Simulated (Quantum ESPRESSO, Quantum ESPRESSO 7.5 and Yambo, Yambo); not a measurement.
# A GW chain in Yambo: MoS2 (2H monolayer)

Aim: the G0W0 gap of MoS2 (2H monolayer) on PBE, step by step.

Main program and level: Quantum ESPRESSO 7.5 and Yambo 5.3.0; PBE and many-body steps on it, plane waves.

**The experiments to reproduce.**

- Gap 2.16 ± 0.02 eV: quasiparticle gap from STS, corrected for modulation broadening; scanning tunnelling spectroscopy; 5 K; monolayer (CVD-grown monolayer on epitaxial graphene) on epitaxial graphene on SiC (“Quantum-Confined Electronic States arising from Moir'e Pattern of MoS2-WSe2 Hetero-bilayers”, 2017, arxiv:1712.00116).

- Gap 2.75 eV: quasiparticle (electronic) gap from STS, without graphene; scanning tunnelling spectroscopy; 77 K; monolayer (“Slow cooling and efficient extraction of C-exciton hot carriers in MoS2 monolayer”, 2017, pmc:5227064).

- Gap 2.35 eV: quasiparticle gap from STS; scanning tunneling spectroscopy; monolayer (exfoliated monolayer on few-layer hBN, back gate 50 V) on hBN (“Impact of intrinsic and extrinsic imperfections on the electronic and optical properties of MoS2”, 2019, arxiv:1905.01242).

- Gap 1.82 eV: direct optical gap from Tauc plot of absorption; UV-visible absorption, Tauc plot; monolayer (APCVD-grown monolayer) (“New insights into APCVD grown monolayer MoS2 using time-domain terahertz spectroscopy”, 2023, pmc:10011412).

- Gap 1.83 eV: direct optical gap from strongest PL peak at 678.5 nm; photoluminescence, 532 nm; monolayer (CVD-grown triangular monolayer) on SiO2/Si (“Research on the Preparation and Spectral Characteristics of Graphene/TMDs Hetero-structures”, 2020, pmc:7688792).

This is a selection; 32 further reports are not listed.

Most raw output is cut from this account.

**1. The starting structure**

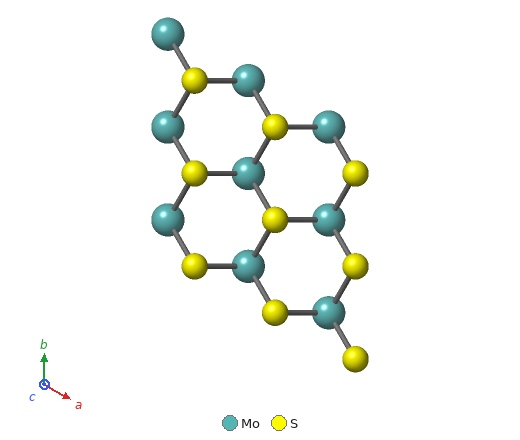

The starting structure, seen from above (molybdenum teal, sulfur yellow). 3×3×1 cells are drawn.

The cell holds 3 atoms: 1 Mo and 2 S. Cell: a = 3.468 Å, b = 3.468 Å, c = 16.000 Å, α = 90.0°, β = 90.0°, γ = 120.0°. It derives from  ([{'formula': 'MoS2', 'spacegroup': 194, 'source': 'prototype of the bulk crystal'}]). Vacuum lies along c.

The start is a generated structure, not a measured one.

**2. Relaxation**

This step: Quantum ESPRESSO 7.5; DFT, PBE, plane waves, norm-conserving pseudopotentials.

Gaps follow bond lengths, so the structure is brought to rest first.

File pw.in:

```
&control
  calculation = 'vc-relax'
  prefix = 'x'
  outdir = 'o'
  pseudo_dir = 'pseudo'
  forc_conv_thr = 4e-4
  nstep = 60
/
&system
  ibrav = 0
  nat = 3
  ntyp = 2
  ecutwfc = 92.0
  nbnd = 18
  force_symmorphic = .true.
  occupations = 'smearing'
  smearing = 'fd'
  degauss = 0.002
/
&electrons
  conv_thr = 1e-9
  electron_maxstep = 80
  mixing_beta = 0.5
/
&ions
/
&cell
  press_conv_thr = 0.3
  cell_dofree = '2Dxy'
/
ATOMIC_SPECIES
  Mo 95.95 Mo.upf
  S 32.06 S.upf
CELL_PARAMETERS angstrom
  3.4681845800 -0.0000000000 0.0000000000
  -1.7340922900 3.0035359513 0.0000000000
  0.0000000000 0.0000000000 16.0000000000
ATOMIC_POSITIONS crystal
  Mo 0.3333333333 0.6666666667 0.5000000000
  S 0.6666666667 0.3333333333 0.6058205925
  S 0.6666666667 0.3333333333 0.3941794075
K_POINTS automatic
  9 9 1 0 0 0
```

Launch:

```sh
$ OMP_NUM_THREADS=1 mpirun -n 8 pw.x -nk 8 -in pw.in > pw.out
```

Wall time 1.8 min (8 MPI ranks of Arm Neoverse V2, shared host); peak memory 1.4 GiB.

Step by step:

```tsv
step	energy less that of the first step (eV)	largest force (eV/Å)	volume (Å³)
1	0.0000	2.7235	166.67
2	-0.4961	2.0475	162.01
3	-0.9145	1.0716	156.35
4	-1.1520	0.5985	148.05
5	-1.1743	0.5323	146.73
6	-1.1965	0.4129	145.29
7	-1.2193	0.2387	143.14
8	-1.2297	0.0062	140.49
9	-1.2297	0.0017	140.58
10	-1.2293	0.0016	140.58
```

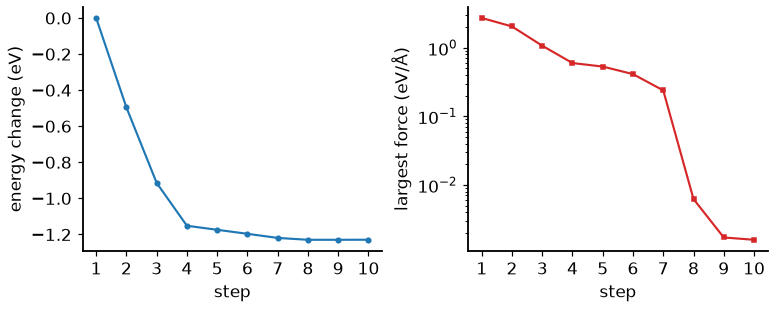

Energy and largest force along the relaxation.

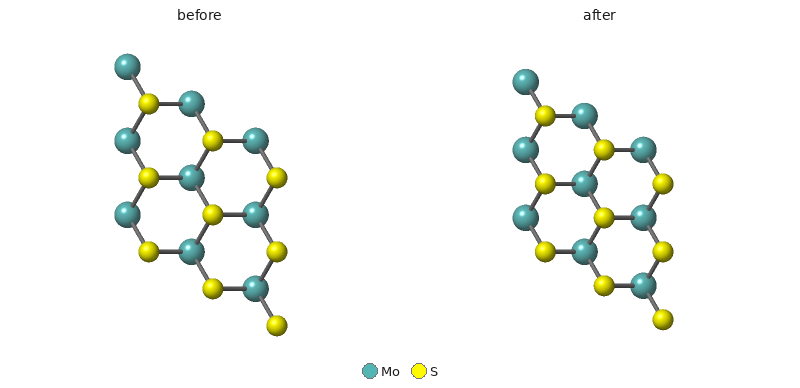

Before and after, at one scale.

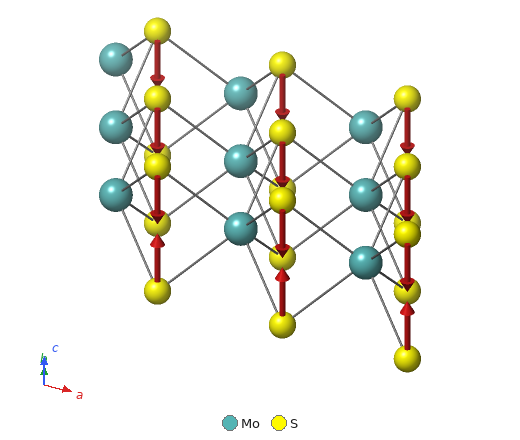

Displacements in the relaxation, exaggerated, measured against the changing cell; the longest in the cell stands for 0.13 Å. 3×3×1 cells are drawn.

```tsv
cell as run	before	after	change
a (Å)	3.468	3.185	-8.2 %
b (Å)	3.468	3.185	-8.2 %
```

The atoms that moved most (Å, along periodic axes as changes of fractional coordinates times the final cell, across vacuum about the mean position):

```tsv
atom	dx	dy	dz	length
S2	0.000	0.000	-0.130	0.130
S3	0.000	0.000	0.130	0.130
```

The relaxed structure:

```xyz
3
Lattice="3.1852 0.0000 0.0000 -1.5926 2.7585 0.0000 0.0000 0.0000 16.0000" Properties=species:S:1:pos:R:3
Mo    0.0000    1.8390    8.0000
S     1.5926    0.9195    9.5630
S     1.5926    0.9195    6.4370
```

**3. Ground state**

The ground-state density comes first.

File pw.in:

```
&control
  calculation = 'scf'
  prefix = 'x'
  outdir = 'o'
  pseudo_dir = 'pseudo'
  tprnfor = .true.
  tstress = .true.
/
&system
  ibrav = 0
  nat = 3
  ntyp = 2
  ecutwfc = 72.0
  nbnd = 18
  force_symmorphic = .true.
/
&electrons
  conv_thr = 1e-10
  electron_maxstep = 80
  mixing_beta = 0.5
/
ATOMIC_SPECIES
  Mo 95.95 Mo.upf
  S 32.06 S.upf
CELL_PARAMETERS angstrom
  3.1851871491 0.0000000002 0.0000000000
  -1.5925935747 2.7584529868 0.0000000000
  0.0000000000 0.0000000000 16.0000000000
ATOMIC_POSITIONS crystal
  Mo 0.3333333333 0.6666666667 0.5000000000
  S 0.6666666667 0.3333333333 0.5976878827
  S 0.6666666667 0.3333333333 0.4023121173
K_POINTS automatic
  12 12 1 0 0 0
```

The job ended after 11 s (8 MPI ranks; peak memory 0.89 GiB; 88 s of CPU time).

Numbers from this step:

```yaml
total_energy: -2515.6882 eV
gap: 1.657 eV
k_of_the_valence_top: 0, 0, 0
k_of_the_conduction_bottom: 0.3333, 0.3333, 0
least_direct_gap: 1.676 eV
pressure: -0.06900 GPa
```

The gap is indirect, with the least direct gap 0.018 eV higher.

**4. Bands along the symmetry lines**

The cheap functional maps the bands first; the places of the edges decide which points the dearer methods must see.

File pw.in:

```
&control
  calculation = 'bands'
  prefix = 'x'
  outdir = 'o'
  pseudo_dir = 'pseudo'
/
&system
  ibrav = 0
  nat = 3
  ntyp = 2
  ecutwfc = 72.0
  nbnd = 19
  force_symmorphic = .true.
/
&electrons
  conv_thr = 1e-9
  electron_maxstep = 80
  diago_full_acc = .true.
  diago_thr_init = 5e-6
/
ATOMIC_SPECIES
  Mo 95.95 Mo.upf
  S 32.06 S.upf
CELL_PARAMETERS angstrom
  3.1851871491 0.0000000002 0.0000000000
  -1.5925935747 2.7584529868 0.0000000000
  0.0000000000 0.0000000000 16.0000000000
ATOMIC_POSITIONS crystal
  Mo 0.3333333333 0.6666666667 0.5000000000
  S 0.6666666667 0.3333333333 0.5976878827
  S 0.6666666667 0.3333333333 0.4023121173
K_POINTS crystal
  25
  0.00000000 0.00000000 0.00000000 1
  0.06250000 0.00000000 0.00000000 1
  0.12500000 0.00000000 0.00000000 1
  0.18750000 0.00000000 0.00000000 1
  0.25000000 0.00000000 0.00000000 1
  0.31250000 0.00000000 0.00000000 1
  0.37500000 0.00000000 0.00000000 1
  0.43750000 0.00000000 0.00000000 1
  0.50000000 0.00000000 0.00000000 1
  0.47916667 0.04166667 0.00000000 1
  0.45833333 0.08333333 0.00000000 1
  0.43750000 0.12500000 0.00000000 1
  0.41666666 0.16666666 0.00000000 1
  0.39583333 0.20833333 0.00000000 1
  0.37500000 0.25000000 0.00000000 1
  0.35416666 0.29166666 0.00000000 1
  0.33333333 0.33333333 0.00000000 1
  0.29166666 0.29166666 0.00000000 1
  0.25000000 0.25000000 0.00000000 1
  0.20833333 0.20833333 0.00000000 1
  0.16666666 0.16666666 0.00000000 1
  0.12500000 0.12500000 0.00000000 1
  0.08333333 0.08333333 0.00000000 1
  0.04166667 0.04166667 0.00000000 1
  0.00000000 0.00000000 0.00000000 1
```

Run time: 4.9 s. Hardware: 8 MPI ranks; peak memory 0.68 GiB; 38 s of CPU time.

Numbers from this step:

```yaml
gap: 1.657 eV
k_of_the_valence_top: 0, 0, 0
k_of_the_conduction_bottom: 0.3333, 0.3333, 0
least_direct_gap: 1.676 eV
```

The gap is 1.657 eV, as in the run before at this level.

The electronic bands at the labelled points (eV, zero at the top of the highest filled band):

```tsv
point	band 10	band 11	band 12	band 13	band 14	band 15	band 16	band 17
Γ	-1.76	-1.50	-1.50	0.00	2.75	2.75	3.00	3.00
M	-3.16	-1.86	-0.98	-0.63	2.23	2.74	3.86	4.29
K	-3.55	-2.86	-2.15	-0.02	1.66	3.06	3.53	4.84
Γ	-1.76	-1.50	-1.50	0.00	2.75	2.75	3.00	3.00
```

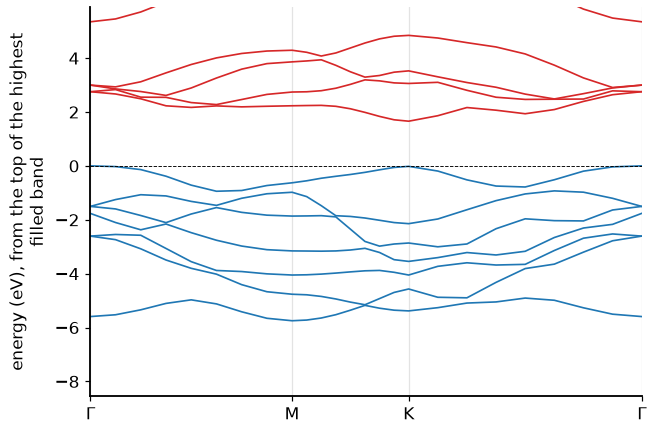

Electronic bands along the path; lines of filled and empty bands in two colours.

**5. Empty states on the mesh, 6×6×1 mesh, 65 bands**

The sums over transitions need many empty states on a uniform mesh; this step solves for them.

File pw.in:

```
&control
  calculation = 'nscf'
  prefix = 'x'
  outdir = 'o'
  pseudo_dir = 'pseudo'
/
&system
  ibrav = 0
  nat = 3
  ntyp = 2
  ecutwfc = 72.0
  nbnd = 65
  force_symmorphic = .true.
/
&electrons
  conv_thr = 1e-9
  electron_maxstep = 80
  diago_full_acc = .true.
  diago_thr_init = 5e-6
/
ATOMIC_SPECIES
  Mo 95.95 Mo.upf
  S 32.06 S.upf
CELL_PARAMETERS angstrom
  3.1851871491 0.0000000002 0.0000000000
  -1.5925935747 2.7584529868 0.0000000000
  0.0000000000 0.0000000000 16.0000000000
ATOMIC_POSITIONS crystal
  Mo 0.3333333333 0.6666666667 0.5000000000
  S 0.6666666667 0.3333333333 0.5976878827
  S 0.6666666667 0.3333333333 0.4023121173
K_POINTS automatic
  6 6 1 0 0 0
```

Launch:

```sh
$ OMP_NUM_THREADS=1 mpirun -n 8 pw.x -nk 4 -in pw.in > pw.out
```

Elapsed: 6.8 s, on 8 MPI ranks; peak memory 0.64 GiB.

Numbers from this step:

| Item | Value |
| --- | --- |
| gap | 1.657 eV |
| k of the valence top | 0, 0, 0 |
| k of the conduction bottom | 0.3333, 0.3333, 0 |
| least direct gap | 1.676 eV |
| k points computed | 7 |
| lowest point of the top converged band, above the valence top | 27.62 eV |

On this mesh the gap is 1.657 eV.

**6. Conversion and set-up**

This step: Yambo 5.3.0; conversion and set-up on PBE, plane waves, norm-conserving pseudopotentials.

The states are converted to the many-body program's format and the q mesh is built.

Launch:

```sh
$ (cd o/x.save; p2y > p2y.log; mv SAVE ../..); yambo > setup.log
```

**7. Screening and self-energy, 6×6×1 mesh, 65 bands, screening to 95.2 eV**

Now the one-shot GW correction: screening in the RPA, then the self-energy of the levels asked for.

This step: G0W0 on PBE, plane waves, norm-conserving pseudopotentials.

File gw1.in:

```
HF_and_locXC
gw0
dyson
ppa
em1d
rim_cut
rim_w
RandQpts= 3000000
RandGvec= 100 RL
CUTGeo= "slab z"
RandGvecW= 9 RL
EXXRLvcs= 72 Ry
VXCRLvcs= 288 Ry
Chimod= "HARTREE"
% BndsRnXp
 1 | 65 |
%
NGsBlkXp= 7 Ry
% LongDrXp
 1 | 1 | 0 |
%
% GbndRnge
 1 | 65 |
%
DysSolver= "n"
ExtendOut
PPAPntXp= 27.21138 eV
% QPkrange
 1 | 1 | 12 | 15 |
 7 | 7 | 12 | 15 |
%
```

Launch:

```sh
$ OMP_NUM_THREADS=2 mpirun -n 4 yambo -F gw1.in -J gw1 -C gw1 > gw1.log
```

This step gave:

| Quantity | Value |
| --- | --- |
| G0W0 gap on the points computed | 2.589 eV |
| starting gap on the mesh | 1.657 eV |
| k of the valence top | 0.3333, 0.3333, 0 |
| k of the conduction bottom | 0.3333, 0.3333, 0 |
| least direct G0W0 gap on the computed points | 2.589 eV |
| Z at the valence top | 0.7384 |
| Z at the conduction bottom | 0.7343 |

The gap on the mesh goes from 1.66 eV to 2.59 eV, a correction of +0.93 eV.

Limits: finite bands, cutoff and mesh; no spin-orbit coupling. v1 is the top filled band, c1 the lowest empty one. The levels before and after the correction (eV, zero at the valence-band top of each column):

```tsv
	conduction bottom	valence top
Kohn-Sham	1.66	0.00
G0W0	2.59	0.00
```

```tsv
	level	energy (eV)
Kohn-Sham	(0.333 0.333 0) v2	-2.145
Kohn-Sham	(0.333 0.333 0) v1	-0.018
Kohn-Sham	(0.333 0.333 0) c1	1.657
Kohn-Sham	(0.333 0.333 0) c2	3.058
G0W0	(0.333 0.333 0) v2	-2.683
G0W0	(0.333 0.333 0) v1	0.000
G0W0	(0.333 0.333 0) c1	2.589
G0W0	(0.333 0.333 0) c2	3.911
```

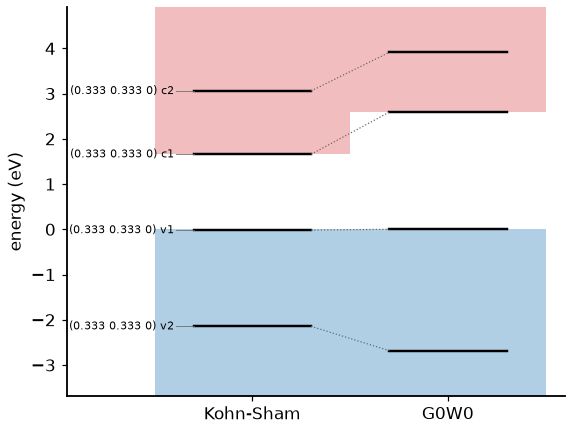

Levels before and after the correction. Shaded: valence and conduction bands.

**8. Where the time went**

Times are wall times on the hardware named with each run, good to a factor of about two.

```tsv
step	time	memory (GiB)
relaxation	1.8 min	1.4
ground state	11 s	0.89
bands along the symmetry lines	4.9 s	0.68
empty states on the mesh	6.8 s	0.64
```

**9. What came out**

| Property | Result |
| --- | --- |
| PBE gap | 1.66 eV, indirect (only 18 meV under the direct gap) |
| G0W0 gap on the mesh | 2.59 eV |
| GW settings | 6×6×1 mesh, 65 bands, screening to 95.2 eV, Godby-Needs plasmon pole |
| known limits | not at the basis limit; no spin-orbit coupling |

In words: G0W0 moves the gap on the mesh from 1.66 eV to 2.59 eV (+0.93 eV), with Z of 0.74 and 0.73 at the edges. Only 2 of the mesh's irreducible points were corrected, so a valley elsewhere could overtake. The dearest step here is «relaxation». Against experiment, by G0W0@PBE: the gap of 2.59 eV lies +0.43 eV from the measured 2.16 ± 0.02 eV (electronic, 5 K, on epitaxial graphene on SiC, 2017); the gap of 2.59 eV lies −0.16 eV from the measured 2.75 eV (electronic, 77 K, 2017); the gap of 2.59 eV lies +0.24 eV from the measured 2.35 eV (electronic, on hBN, 2019); the direct gap of 2.59 eV lies +0.77 eV from the measured 1.82 eV (exciton, 2023); the direct gap of 2.59 eV lies +0.76 eV from the measured 1.83 eV (exciton, on SiO2/Si, 2020). An exciton line or allowed optical edge lies below the quasiparticle gap by the binding energy; a forbidden edge can push the onset above it. The computed sheet is free-standing; a substrate or cover screens it further and lowers both gap and binding, while the exciton line moves little. The calculation has static nuclei and no excitons; a measured gap holds zero-point and thermal motion, which mostly lowers it. Bands and cutoff are finite, so the gap is not at the basis limit. The miss can reach some tenths of an eV and take either sign; the mesh is an error of its own. In the G0W0 run levels were corrected at 2 k points alone, so a gap called «on the mesh» is the least over those, and an edge elsewhere would be missed. The many-body steps are scalar-relativistic: spin-orbit coupling is not in them.

[Paths, hosts, dates, memory and timing lines, banners, echoed tables and standing remarks are left out of the program output.]

[Logs are printed without paths, hosts, clocks, repeated set-up lines and the standing remarks that a program may print on its own settings, such as how far it seeks lower states.]

[Runs of the session that timed out or met a known fault of the program may be left out.]

[Hosts, paths, dates, database ids (printed as entryN), source tags and the programs' standing remarks are cut or masked in the printed files.]
